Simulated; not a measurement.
## Energy of CdS along a strain of the cell

System: CdS (I-4m2, 2 atoms in the cell).
Method: DFT r2SCAN, scalar-relativistic, plane waves, PAW, no spin polarisation.

The 5 runs differ only in the geometry, by a strain of the cell at fixed fractional positions. Against run 3, the strain is εxx = η and εyy = η. The structure derives from an entry of the Crystallography Open Database.

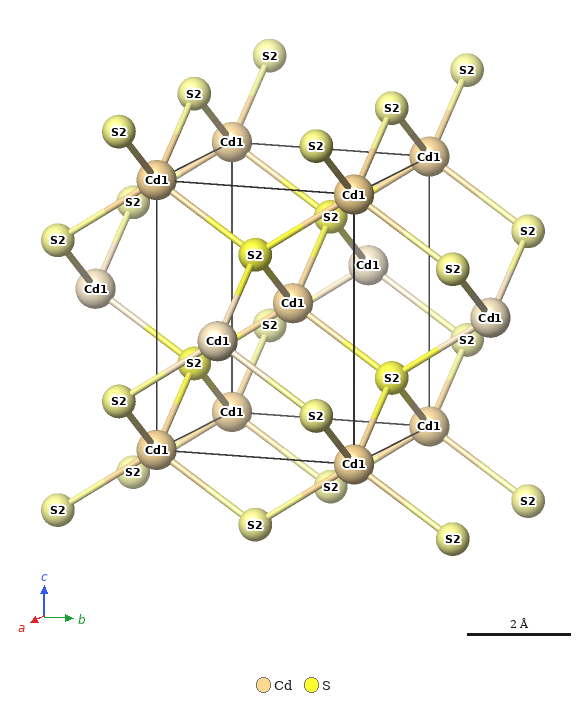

Figure 1. The structure of run 3 (ball-and-stick view of the cell 2 times as large as that of the calculation, set on its symmetry axes, seen slightly off an axis; neighbours outside the cell are drawn fainter; atoms are numbered from 1 in the order of the input). An atom can appear more than once, as a periodic image.

**Input of run 3**
```yaml
crystal:
  lattice:
    - [0.0, 2.91, 2.6772]
    - [2.91, 0.0, 2.6772]
    - [2.91, 2.91, 0.0]
  atoms:
    - { symbol: Cd, position: [0.0, 0.0, 0.0] }
    - { symbol: S, position: [0.75, 0.75, 0.75] }
basis:
  ecutwfc: 500
kpoints:
  mp_grid: { grid: [8, 8, 8] }
hamiltonian:
  xc: r2scan
scf:
  occupations: { method: gaussian, width: 0.05 }
output:
  forces: true
  stress: true
  eigenvalues: true
```

Command:
```bash
dft run input.yaml --threads 1 --pin off --max-ram 2560MiB --backend cpu --events-out ev --progress --plain --runs-dir out
```

Lattice vectors (Å) and fractional positions of run 3:
```
   0.000000    2.910000    2.677200
   2.910000    0.000000    2.677200
   2.910000    2.910000    0.000000
Cd  0.000000  0.000000  0.000000
S   0.750000  0.750000  0.750000
```

Run 2 differs from it as follows:
```diff
-    - [0.0, 2.91, 2.6772]
-    - [2.91, 0.0, 2.6772]
-    - [2.91, 2.91, 0.0]
+    - [0.0, 2.7936, 2.6772]
+    - [2.7936, 0.0, 2.6772]
+    - [2.7936, 2.7936, 0.0]
```

**Results, with one run withheld**

| run | strain parameter η (%) | free energy per atom, from the lowest run given (meV) | pressure (GPa) | gap on the mesh (eV) |
| --- | --- | --- | --- | --- |
| 1 | −8.0000 | 458.39 | 31.62 | 2.09 |
| 2 | −4.0000 | ? | ? | ? |
| 3 | 0.0000 | 53.54 | 8.51 | 1.64 |
| 4 | 4.0000 | 0.00 | 1.77 | 1.42 |
| 5 | 8.0000 | 16.40 | −2.89 | 1.19 |

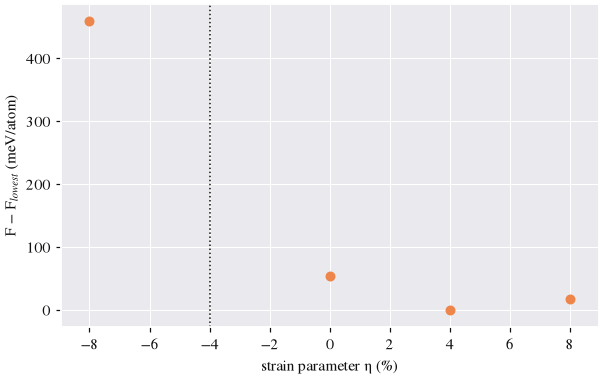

Figure 2. Free energy per atom of the runs given; the dotted line marks run 2.

What should run 2 give?

A quadratic polynomial in the coordinate, fitted to the 4 runs given, misses them by at most 6.40 meV per atom. With x = η − 1.0000, it reads F = 33.723 − 21.804 x + 2.8103 x² (meV per atom). At run 2 it gives 213.00 meV per atom, and the run itself gives 197.66. The fit has its minimum at η = 4.8793 %. The fit misses that run by 15.34 meV per atom. The gap on the mesh goes, without turning, from 2.09 eV in run 1 to 1.19 eV in run 5; run 2 has 1.86 eV. These are gaps of this functional on this mesh, which can miss the band edges; they aren't the measured gap.

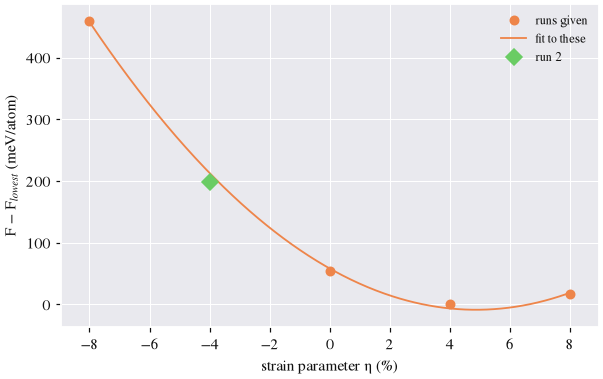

Figure 3. The fit and the withheld run.

**Output, shortened to warnings, some set-up lines, iterations and results (run 2)**
```
Basis set: ecut = 500 eV, 1049 PW (Γ), exchange–correlation on 120×120×120 points (64 copies of the dense FFT grid, shifted against one another)
Symmetry: 8 space group operations
k-points: 59 of 512 (time reversal used)
Initial density: superposition of atomic densities (neutral atoms: chi_scale 0, normalization atom), corrected by the library's trained network
[...]
SCF iter   1: F=—  HF=-9175.163499 eV  |F-HF|=—  |Δ(HF+E_count)|=         —  Δρ=6.37e-3  dr2=9.54e-3  dr2_τ=2.13e-2  ethr=1.77e-3  ⟨swp⟩=5.9  Hψ=5174  notcnv=0
SCF iter   2: F=—  HF=-9175.183103 eV  |F-HF|=—  |Δ(HF+E_count)|=   1.96e-2  Δρ=3.41e-3  dr2=2.00e-3  dr2_τ=4.24e-4  ethr=3.67e-5  ⟨swp⟩=2.0  Hψ=2233  notcnv=0
SCF iter   3: F=—  HF=-9175.183737 eV  |F-HF|=—  |Δ(HF+E_count)|=   6.34e-4  Δρ=1.57e-3  dr2=4.40e-4  dr2_τ=5.59e-5  ethr=7.68e-6  ⟨swp⟩=2.1  Hψ=1415  notcnv=0
SCF iter   4: F=—  HF=-9175.183981 eV  |F-HF|=—  |Δ(HF+E_count)|=   2.44e-4  Δρ=1.02e-4  dr2=4.81e-6  dr2_τ=3.68e-7  ethr=1.69e-6  ⟨swp⟩=2.9  Hψ=1776  notcnv=0
SCF iter   5: F=—  HF=-9175.183971 eV  |F-HF|=—  |Δ(HF+E_count)|=   1.01e-5  Δρ=3.95e-5  dr2=5.33e-7  dr2_τ=3.62e-8  ethr=1.85e-8  ⟨swp⟩=2.0  Hψ=1528  notcnv=0
SCF iter   6: F=-9175.183971 eV  HF=-9175.183971 eV  |F-HF|=1.87e-8  |Δ(HF+E_count)|=   5.19e-8  Δρ=8.39e-6  dr2=1.46e-8  dr2_τ=3.45e-9  ethr=3.85e-10  ⟨swp⟩=5.5  Hψ=4393  …
SCF 1 converged in 6 iterations: F = -9175.183971 eV  dr2 = 1.46e-8
SCF converged after 6 iterations
Free energy (F): -9175.183971 eV
Harris-Foulkes:  -9175.183971 eV  (|F-HF|=1.87e-8)
Internal energy: -9175.183971 eV  (E = F + TS)
E sigma→0 (E₀):  -9175.183971 eV
Fermi energy:    10.379685 eV
--- Per-component energies (eV) ---
  E_band       = -479.118930
  E_kinetic    = 617.651364
  E_local      = -3752.552680  (includes V_loc(G=0)·N_el)
  E_nonlocal   = 62.900485
  E_hartree    = 1740.182860
  E_xc         = -262.748235
  E_vxc        = -344.180270  (∫ρ·V_xc dr)
  E_paw        = -4715.169821  (= ΣΔE_a)
  E_vpaw       = -565.152115  (= ΣTr[D̂ρ^β])
  E_aug_tail   = 0.000007  (compensation charges beyond the density's cutoff)
  E_vtau       = 21.848292  (kinetic-family band-sum trace: ∫τ·v_τ [+ j·A + Jᵃ·Aᵃ] dr)
  E_ewald      = -2864.773414
  E_core_change = -0.674537  (= ΣΔE_core)
  E_smearing   = -0.000000  (= −TS)
  E_closure    = -0.000000  (closes the sum)
  Σ components = -9175.183971   (vs F -9175.183971, Δ=0.00e0)
--- Forces (eV/Å), atoms counted from 1 ---
  atom   1  Cd     0.00000000     0.00000000     0.00000000
  atom   2  S      0.00000000     0.00000000     0.00000000
  max |Σ_I F_I| component: 1.11e-16 eV/Å
--- Stress (GPa, compression-positive) ---
       18.180736       0.000000       0.000000
       -0.000000      18.180736       0.000000
       -0.000000       0.000000      17.919116
  P = ⅓ Tr σ = 18.0935 GPa (180.935 kbar)
```

Run times: 5 timed runs behind this (r2SCAN single point; inputs of 2 atoms) took 3.6 to 8.9 s of wall time each (median 6.1 s), on one thread of virtual AMD Turin (Zen 5). The hosts were shared with other jobs. The program was a development build.
